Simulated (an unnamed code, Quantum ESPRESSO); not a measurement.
# LiC (Immm): modes at Γ and the response to a field

Aim: the zone-centre modes of LiC (Immm).

Calculated with Quantum ESPRESSO 7.5; DFT LDA, scalar-relativistic, plane waves, GBRV ultrasoft pseudopotentials.

## 1. The starting structure

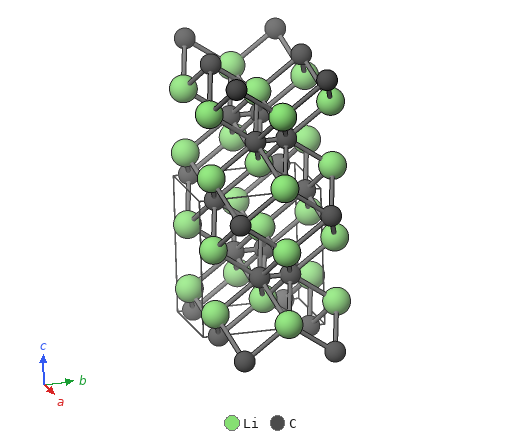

The cell as given, slightly off an axis (lithium green, carbon dark grey). 2×1×2 cells are drawn. This picture shows the conventional cell, with its axes. Some periodic images of atoms are drawn too.

## 2. A probe with smearing

Before anything dear is run, a loose run with smearing shows whether this is a metal and how far the cell is from rest.

probe.in

```
 &control
    calculation='scf',
    prefix='x',
    outdir='./tmp',
    pseudo_dir='./pseudo',
    tprnfor=.true.,
    tstress=.true.,
    verbosity='high',
 /
 &system
    ibrav=0,
    nat=4,
    ntyp=2,
    ecutwfc=45.0,
    ecutrho=270.0,
    occupations='smearing',
    smearing='gaussian',
    degauss=0.01,
 /
 &electrons
    conv_thr=1.0d-07,
    mixing_beta=0.7,
    electron_maxstep=100,
 /
ATOMIC_SPECIES
 Li      6.9400  Li.upf
 C      12.0110  C.upf
CELL_PARAMETERS angstrom
    -1.826000000    2.415600000    2.717200000
     1.826000000   -2.415600000    2.717200000
     1.826000000    2.415600000   -2.717200000
ATOMIC_POSITIONS crystal
 Li     0.736000000   0.236000000   0.500000000
 Li     0.264000000   0.764000000   0.500000000
 C      0.126900000   0.000000000   0.126900000
 C      0.873100000   0.000000000   0.873100000
K_POINTS automatic
 6 6 6 0 0 0
```

Started as:

```
$ OMP_NUM_THREADS=1 mpirun -n 4 pw.x -nk 4 -in probe.in > probe.out
```

The program printed:

```text
[banners, grids, parts of the stress and lines that vanish by symmetry left out]
Program PWSCF v.7.5
     Message from routine setup:
     using ibrav=0 with symmetry is DISCOURAGED, use correct ibrav instead
[...]
kinetic-energy cutoff     =      45.0000  Ry
     charge density cutoff     =     270.0000  Ry
     scf convergence threshold =      1.0E-07
[...]
Exchange-correlation= SLA  PZ   NOGX NOGC
                           (   1   1   0   0   0   0   0)
[...]
8 Sym. Ops., with inversion, found
[...]
(     0          1          0      )
                  (     0          0          1      )
[...]
( -0.0000000  1.0000000 -0.0000000 )
                  (  0.0000000 -0.0000000  1.0000000 )
[...]
(     1          0          0      )
                  (    -1         -1         -1      )
[...]
(     0         -1          0      )
[...]
(  0.0000000  1.0000000 -0.0000000 )
                  ( -0.0000000 -0.0000000  1.0000000 )
[...]
number of k points=    46  Gaussian smearing, width (Ry)=  0.0100
[...]
End of self-consistent calculation
[...]
the Fermi energy is     2.4789 ev
!    total energy              =     -51.62263616 Ry
[...]
convergence has been achieved in   7 iterations
[...]
atom    1 type  1   force =    -0.00000000   -0.00000000    0.00094854
     atom    2 type  1   force =    -0.00000000    0.00000000   -0.00094854
     atom    3 type  2   force =     0.00000000    0.09493403    0.00000000
     atom    4 type  2   force =     0.00000000   -0.09493403   -0.00000000
[...]
Total force =     0.134264     Total SCF correction =     0.000088
[...]
total   stress  (Ry/bohr**3)                   (kbar)     P=      -10.17
[...]
XML data file, charge density, pseudopotentials, collected wavefunctions

   JOB DONE.
```

It took 3.8 s on 4 MPI ranks of Arm Neoverse V2, shared host.

Numbers from this step:

```
volume per atom   : 11.99 Å³
pressure          : -1.017 GPa
gap on the k-mesh : 3.454 eV
```

A gap of 3.5 eV opens on this mesh, so the crystal is taken as an insulator; the start stands at -1.0 GPa.

## 3. Relaxation

Frequencies change by per cents with a per cent of volume, so the structure is first brought to rest at this level of theory.

relax.in, as its differences from probe.in of step 2:

```diff
@@ -1,3 +1,3 @@
  &control
-    calculation='scf',
+    calculation='vc-relax',
     prefix='x',
@@ -7,3 +7,5 @@
     tstress=.true.,
-    verbosity='high',
+    forc_conv_thr=2.0d-05,
+    etot_conv_thr=1.0d-07,
+    nstep=40,
  /
@@ -15,10 +17,14 @@
     ecutrho=270.0,
-    occupations='smearing',
-    smearing='gaussian',
-    degauss=0.01,
+    occupations='fixed',
+    nbnd=9,
  /
  &electrons
-    conv_thr=1.0d-07,
+    conv_thr=1.0d-11,
     mixing_beta=0.7,
     electron_maxstep=100,
+ /
+ &ions
+ /
+ &cell
+    press_conv_thr=0.1,
  /
```

Started as:

```
$ OMP_NUM_THREADS=1 mpirun -n 4 pw.x -nk 4 -in relax.in > relax.out
```

The program printed:

```text
[banners, grids, parts of the stress and lines that vanish by symmetry left out]
[banner, memory and clock lines left out]
Program PWSCF v.7.5

[...]
kinetic-energy cutoff     =      45.0000  Ry
     charge density cutoff     =     270.0000  Ry
     scf convergence threshold =      1.0E-11
[...]
energy convergence thresh.=      1.0E-07
     force convergence thresh. =      2.0E-05
     press convergence thresh. =      1.0E-01
     Exchange-correlation= SLA  PZ   NOGX NOGC
                           (   1   1   0   0   0   0   0)
[...]
8 Sym. Ops., with inversion, found
[...]
number of k points=    46
[...]
End of self-consistent calculation
[...]
highest occupied, lowest unoccupied level (ev):     0.5579    4.0122
!    total energy              =     -51.62263618 Ry
[...]
convergence has been achieved in  13 iterations
[...]
atom    1 type  1   force =    -0.00000000    0.00000000    0.00094185
     atom    2 type  1   force =     0.00000000    0.00000000   -0.00094185
     atom    3 type  2   force =    -0.00000000    0.09488597    0.00000000
     atom    4 type  2   force =     0.00000000   -0.09488597   -0.00000000
     Total force =     0.134196     Total SCF correction =     0.000001
[...]
total   stress  (Ry/bohr**3)                   (kbar)     P=      -10.07
[...]
number of bfgs steps    =   0
[...]
CELL_PARAMETERS (angstrom)
[...]
ATOMIC_POSITIONS (crystal)
Li               0.7360917130        0.2360917130        0.5000000000
Li               0.2639082870        0.7639082870        0.5000000000
C                0.1372931720       -0.0000000000        0.1372931720
C                0.8627068280       -0.0000000000        0.8627068280
[...]
New effective cutoffs (rho, wfc):  273.55   45.67
[...]
End of self-consistent calculation
[...]
highest occupied, lowest unoccupied level (ev):     0.7542    3.4831
!    total energy              =     -51.60774024 Ry
[...]
convergence has been achieved in   9 iterations
[...]
atom    1 type  1   force =     0.00000000    0.00000000    0.00325555
     atom    2 type  1   force =    -0.00000000   -0.00000000   -0.00325555
     atom    3 type  2   force =    -0.00000000   -0.20374854    0.00000000
     atom    4 type  2   force =     0.00000000    0.20374854    0.00000000
     Total force =     0.288181     Total SCF correction =     0.000001
[...]
total   stress  (Ry/bohr**3)                   (kbar)     P=     -109.62
[...]
number of bfgs steps    =   1
[...]
CELL_PARAMETERS (angstrom)
[...]
ATOMIC_POSITIONS (crystal)
[...]
New effective cutoffs (rho, wfc):  270.93   45.19
[...]
End of self-consistent calculation
[...]
highest occupied, lowest unoccupied level (ev):     0.5885    3.8575
!    total energy              =     -51.62514225 Ry
[...]
convergence has been achieved in  12 iterations
[...]
atom    1 type  1   force =     0.00000000   -0.00000000    0.00152350
     atom    2 type  1   force =    -0.00000000   -0.00000000   -0.00152350
     atom    3 type  2   force =    -0.00000000   -0.01363910   -0.00000000
     atom    4 type  2   force =     0.00000000    0.01363910    0.00000000
     Total force =     0.019409     Total SCF correction =     0.000000
[...]
total   stress  (Ry/bohr**3)                   (kbar)     P=      -44.76
[...]
Total force =     0.000319     Total SCF correction =     0.000000
[...]
total   stress  (Ry/bohr**3)                   (kbar)     P=       -0.02
[...]
number of bfgs steps    =   9
[...]
highest occupied, lowest unoccupied level (ev):     1.1849    4.2981
!    total energy              =     -51.62993812 Ry
[...]
convergence has been achieved in   6 iterations
[...]
Total force =     0.000428     Total SCF correction =     0.000000
[...]
total   stress  (Ry/bohr**3)                   (kbar)     P=       -0.06
[...]
number of bfgs steps    =  10
[...]
highest occupied, lowest unoccupied level (ev):     1.1851    4.2987
!    total energy              =     -51.62993818 Ry
[...]
convergence has been achieved in   5 iterations
[...]
Total force =     0.000386     Total SCF correction =     0.000000
[...]
total   stress  (Ry/bohr**3)                   (kbar)     P=       -0.05
[...]
number of bfgs steps    =  11
[...]
New effective cutoffs (rho, wfc):  293.46   49.17
[...]
highest occupied, lowest unoccupied level (ev):     1.1865    4.2996
!    total energy              =     -51.62993828 Ry
[...]
convergence has been achieved in   6 iterations
[...]
Total force =     0.000156     Total SCF correction =     0.000000
[...]
total   stress  (Ry/bohr**3)                   (kbar)     P=       -0.02
[...]
number of bfgs steps    =  12
[...]
CELL_PARAMETERS (angstrom)
[...]
ATOMIC_POSITIONS (crystal)
[...]
New effective cutoffs (rho, wfc):  293.49   49.18
[...]
End of self-consistent calculation
[...]
highest occupied, lowest unoccupied level (ev):     1.1872    4.3000
!    total energy              =     -51.62993829 Ry
[...]
convergence has been achieved in   6 iterations
[...]
atom    1 type  1   force =    -0.00000000    0.00000000   -0.00001052
     atom    2 type  1   force =     0.00000000   -0.00000000    0.00001052
     atom    3 type  2   force =     0.00000000    0.00001136    0.00000000
     atom    4 type  2   force =     0.00000000   -0.00001136    0.00000000
     Total force =     0.000022     Total SCF correction =     0.000000
[...]
total   stress  (Ry/bohr**3)                   (kbar)     P=       -0.00
[...]
bfgs converged in  15 scf cycles and  13 bfgs steps
[...]
End of BFGS Geometry Optimization
     Final enthalpy           =     -51.6299382920 Ry
     File ./tmp/x.bfgs deleted, as requested
[...]
CELL_PARAMETERS (angstrom)
[...]
ATOMIC_POSITIONS (crystal)
[...]
C                0.1319045405        0.0000000000        0.1319045405
C                0.8680954595        0.0000000000        0.8680954595
[...]
Final scf calculation at the relaxed structure.
[...]
kinetic-energy cutoff     =      45.0000  Ry
     charge density cutoff     =     270.0000  Ry
     scf convergence threshold =      1.0E-13
[...]
press convergence thresh. =      1.0E-01
     Exchange-correlation= SLA  PZ   NOGX NOGC
                           (   1   1   0   0   0   0   0)
[...]
8 Sym. Ops., with inversion, found
[...]
number of k points=    46
[...]
End of self-consistent calculation
[...]
highest occupied, lowest unoccupied level (ev):     1.1874    4.3002
!    total energy              =     -51.62977160 Ry
[...]
convergence has been achieved in  15 iterations
[...]
atom    1 type  1   force =     0.00000000    0.00000000   -0.00000872
     atom    2 type  1   force =     0.00000000   -0.00000000    0.00000872
     atom    3 type  2   force =    -0.00000000    0.00003674    0.00000000
     atom    4 type  2   force =     0.00000000   -0.00003674    0.00000000
     Total force =     0.000053     Total SCF correction =     0.000000
[...]
total   stress  (Ry/bohr**3)                   (kbar)     P=       -0.50
[...]
XML data file, charge density, pseudopotentials, collected wavefunctions
```

Run time: 48 s. Hardware: 4 MPI ranks; 3.2 min of CPU time.

Step by step:

| step | energy less that of the first step (eV) | largest force (eV/Å) | pressure (GPa) | volume (Å³) |
| --- | --- | --- | --- | --- |
| 1 | 0.0000 | 2.4396 | -1.01 | 47.94 |
| 2 | 0.2027 | 5.2386 | -10.96 | 47.69 |
| 3 | -0.0341 | 0.3507 | -4.48 | 47.87 |
| 4 | -0.0579 | 0.0707 | -3.35 | 46.86 |
| 5 | -0.0821 | 0.0560 | -2.02 | 45.43 |
| 6 | -0.0973 | 0.0629 | -0.02 | 43.42 |
| 7 | -0.0981 | 0.0519 | 0.13 | 43.20 |
| 8 | -0.0991 | 0.0424 | 0.13 | 43.07 |
| 9 | -0.0993 | 0.0207 | 0.04 | 43.10 |
| 10 | -0.0993 | 0.0062 | 0.01 | 43.15 |
| 11 | -0.0993 | 0.0053 | 0.00 | 43.16 |
| 12 | -0.0993 | 0.0069 | -0.01 | 43.17 |
| 13 | -0.0993 | 0.0069 | -0.01 | 43.18 |
| 14 | -0.0993 | 0.0028 | 0.00 | 43.17 |
| 15 | -0.0993 | 0.0003 | 0.00 | 43.16 |
| 16 | -0.0971 | 0.0009 | -0.05 | 43.16 |

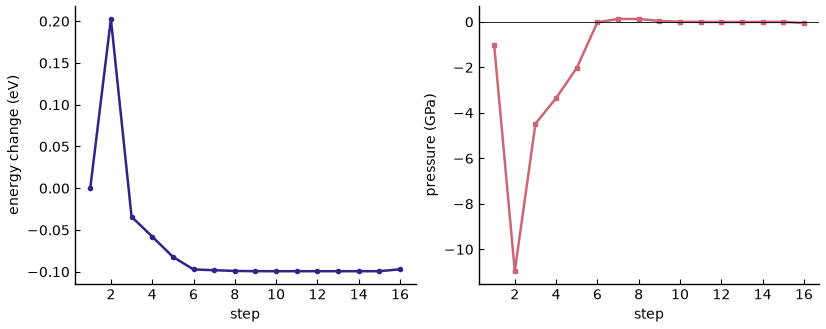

Energy and pressure along the relaxation.

```csv
"conventional cell, symmetrised",before,after,change
a (Å),3.652,3.505,-4.0 %
b (Å),4.831,4.741,-1.9 %
c (Å),5.434,5.196,-4.4 %
volume (Å³/atom),11.99,10.79,-10.0 %
```

The atoms that moved most (Å, as changes of fractional coordinates times the final cell):

```
atom     dx      dy      dz  length
  C3  0.000   0.024   0.000   0.024
  C4  0.000  -0.024   0.000   0.024
 Li1  0.000   0.000   0.014   0.014
 Li2  0.000   0.000  -0.014   0.014
```

The last row of the table of steps is pw.x's closing run on a basis chosen anew for the final cell, so its energy can jump.

Numbers from this step:

| Quantity | Value |
| --- | --- |
| volume per atom | 10.79 Å³ |
| pressure | -0.05000 GPa |
| gap on the k-mesh | 3.113 eV |

The volume changes by -10.0 % from the cell with which this run began.

## 4. Ground state

The response is built on this ground state, so it is converged far tighter than an energy would need. With a gap, occupations are fixed, which also allows the response to an electric field.

scf.in

```
 &control
    calculation='scf',
    prefix='x',
    outdir='./tmp',
    pseudo_dir='./pseudo',
    tprnfor=.true.,
    tstress=.true.,
 /
 &system
    ibrav=0,
    nat=4,
    ntyp=2,
    ecutwfc=45.0,
    ecutrho=270.0,
    occupations='fixed',
    nbnd=9,
 /
 &electrons
    conv_thr=1.0d-12,
    mixing_beta=0.7,
    electron_maxstep=100,
 /
ATOMIC_SPECIES
 Li      6.9400  Li.upf
 C      12.0110  C.upf
CELL_PARAMETERS angstrom
    -1.752426813    2.370389298    2.597798060
     1.752426813   -2.370389298    2.597798060
     1.752426813    2.370389298   -2.597798060
ATOMIC_POSITIONS crystal
 Li     0.738640956   0.238640956   0.500000000
 Li     0.261359044   0.761359044   0.500000000
 C      0.131904540   0.000000000   0.131904540
 C      0.868095460   0.000000000   0.868095460
K_POINTS automatic
 8 8 8 0 0 0
```

Started as:

```
$ OMP_NUM_THREADS=1 mpirun -n 4 pw.x -nk 4 -in scf.in > scf.out
```

The program printed:

```text
[banners, grids, parts of the stress and lines that vanish by symmetry left out]
[banner, memory and clock lines left out]
Program PWSCF v.7.5

[...]
kinetic-energy cutoff     =      45.0000  Ry
     charge density cutoff     =     270.0000  Ry
     scf convergence threshold =      1.0E-12
[...]
Exchange-correlation= SLA  PZ   NOGX NOGC
                           (   1   1   0   0   0   0   0)
[...]
8 Sym. Ops., with inversion, found
[...]
number of k points=    95
[...]
End of self-consistent calculation
[...]
highest occupied, lowest unoccupied level (ev):     1.2358    4.3002
!    total energy              =     -51.62977217 Ry
[...]
convergence has been achieved in  16 iterations
[...]
atom    1 type  1   force =     0.00000000   -0.00000000   -0.00001038
     atom    2 type  1   force =    -0.00000000    0.00000000    0.00001038
     atom    3 type  2   force =    -0.00000000    0.00004445   -0.00000000
     atom    4 type  2   force =     0.00000000   -0.00004445   -0.00000000
     Total force =     0.000065     Total SCF correction =     0.000001
[...]
total   stress  (Ry/bohr**3)                   (kbar)     P=       -0.50
[...]
XML data file, charge density, pseudopotentials, collected wavefunctions
```

Wall time 6.4 s (4 MPI ranks).

Numbers from this step:

```yaml
pressure: -0.05033 GPa
gap_on_the_k_mesh: 3.064 eV
```

The cell stands at -0.050 GPa, close enough for phonons.

(Continued in part 2 of 3.)

[Host names and launcher messages were left out of these logs when they were recorded.]

[Logs are printed without paths, hosts, clocks, repeated set-up lines and the standing remarks that a program may print on its own settings, such as how far it seeks lower states.]

[Hosts, paths, dates, database ids (printed as entryN), source tags and the programs' standing remarks are cut or masked in the printed files.]
